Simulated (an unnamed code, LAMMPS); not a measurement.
**What do other settings change for amorphous poly(vinyl chloride) (as short chains C22Cl10H36) at 300 K (136 atoms)?**

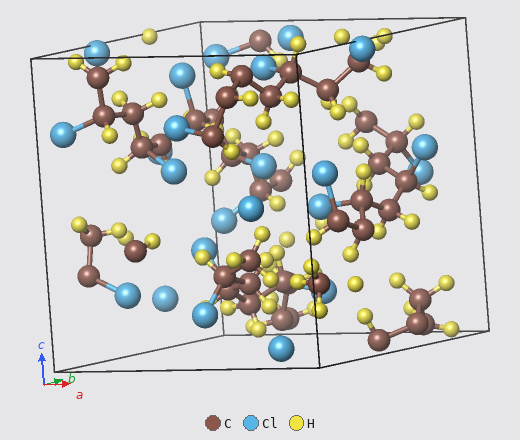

The cell (carbon brown, chlorine blue, hydrogen yellow). Bonds to atoms that aren't drawn are left out. Some periodic images of atoms are drawn too.

Density of this cell: 1.38 g/cm³. The cell holds 136 atoms: 44 C, 20 Cl and 72 H. Its edges and angles: a = 11.638 Å, b = 11.638 Å, c = 11.638 Å, α = 90.0°, β = 90.0°, γ = 90.0°. 2 poly(vinyl chloride) chains of 10 units with methyl end groups placed at random, at 1.38 g/cm³; overlaps pushed apart, then 20 ps at 800 K with MMFF94 bonds, angles, torsions, charges and radii (Halgren, J. Comput. Chem. 17, 490 (1996)) in harmonic and 12-6 forms. Snapshot after 30 ps at 300 K and fixed volume.

Geometry: as in the input.

Reference run: Kohn-Sham DFT, PBE+D3(BJ), PAW (set soft_2), plane waves (unnamed code), cutoff 420 eV, Γ point, gaussian smearing of 0.025 eV.

```
r.m.s. force component                           : 0.8649 eV/Å
pressure                                         : 1.681 GPa
gap (highest filled to lowest empty level) : 5.019 eV
SCF cycles                                       : 8
time                                             : 18 s on 4 threads of Arm Neoverse V2, shared host
```

Q: Estimate how much each variant changes the results, and its time and memory.
- functional revPBE+D3(BJ)
- cutoff 200 eV
- support functions low
- dispersion D4
- functional PBEsol+D3(BJ)
- JTH PAW set (930 eV)
- basis.ecutrho_ratio = 9

Each row is set against the plane-wave reference (Kohn-Sham DFT, PBE+D3(BJ), PAW (set soft_2), plane waves; r.m.s. force component 0.865 eV/Å). Energies are set beside the reference only for runs with its functional, potentials and electron count. The program adds a Pulay correction for the finite basis to its stress, so pressure follows the cutoff otherwise than in a code without one. Times are for 4 threads of Arm Neoverse V2, shared host. The reference's time includes ELF and grids, which some other runs skip.

```csv
run,"Δ force, r.m.s. (meV/Å)",share of r.m.s. force (%),Δ energy (meV/atom),Δ pressure (GPa),Δ gap (eV),cycles,time,host memory (GiB)
reference,-,-,-,-,-,8,18 s,1.8
functional revPBE+D3(BJ),62.9,7.28,-,0.256,0.0835,9,19 s,1.8
cutoff 200 eV,505,58.4,654,3.90,-0.0384,9,8.1 s,0.78
support functions low,5.48,0.634,-2.75,-0.0152,-1.0e-4,10,68 s,2.0
dispersion D4,2.81,0.325,-,0.0808,0,8,19 s,1.8
functional PBEsol+D3(BJ),136,15.7,-,-0.788,-0.0695,9,18 s,1.8
JTH PAW set (930 eV),8.28,0.958,-,-0.0462,-0.0058,12,1.7 min,6.5
basis.ecutrho_ratio = 9,0.003,4.0e-4,-0.0016,0,0,8,20 s,2.7
```

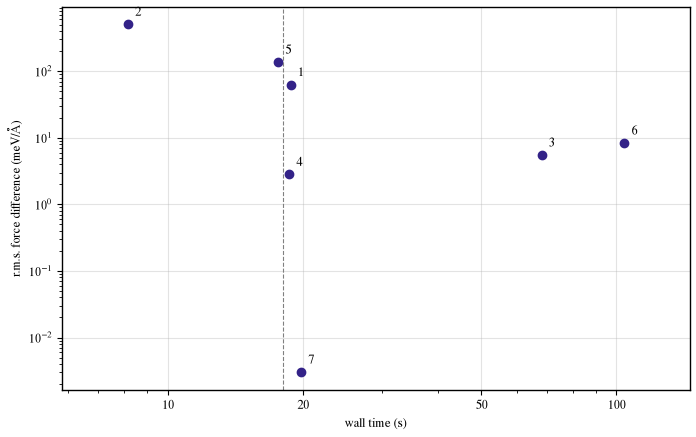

Force difference from the reference against wall time; the dashed line marks the reference's time. Points: 1 functional revPBE+D3(BJ); 2 cutoff 200 eV; 3 support functions low; 4 dispersion D4; 5 functional PBEsol+D3(BJ); 6 JTH PAW set (930 eV); 7 basis.ecutrho_ratio = 9.

Among the changes of functional, dispersion, potentials or spin set against this reference, functional PBEsol+D3(BJ) moves the forces most, by 136 meV/Å r.m.s. (16 %). Among numerical settings the force difference runs from 0.003 meV/Å (basis.ecutrho_ratio = 9) to 505 meV/Å (cutoff 200 eV). At 136 atoms the run with support functions low takes roughly 3.8 times the time of plane waves (whose run also made extra analyses, so the like-for-like ratio is larger), in 10 SCF cycles against 8. Differences between support functions and plane waves include what basis error the plane-wave run still has. 

[Logs are printed without paths, hosts, clocks, repeated set-up lines and the standing remarks that a program may print on its own settings, such as how far it seeks lower states.]

[Hosts, paths, dates, database ids (printed as entryN), source tags and the programs' standing remarks are cut or masked in the printed files.]

[The MMFF94 radii named for the starting cell were scaled by 0.96; in molecules described by MMFF94, hydrogen bound to N, O or S took a small fixed 12-6 site in their place.]
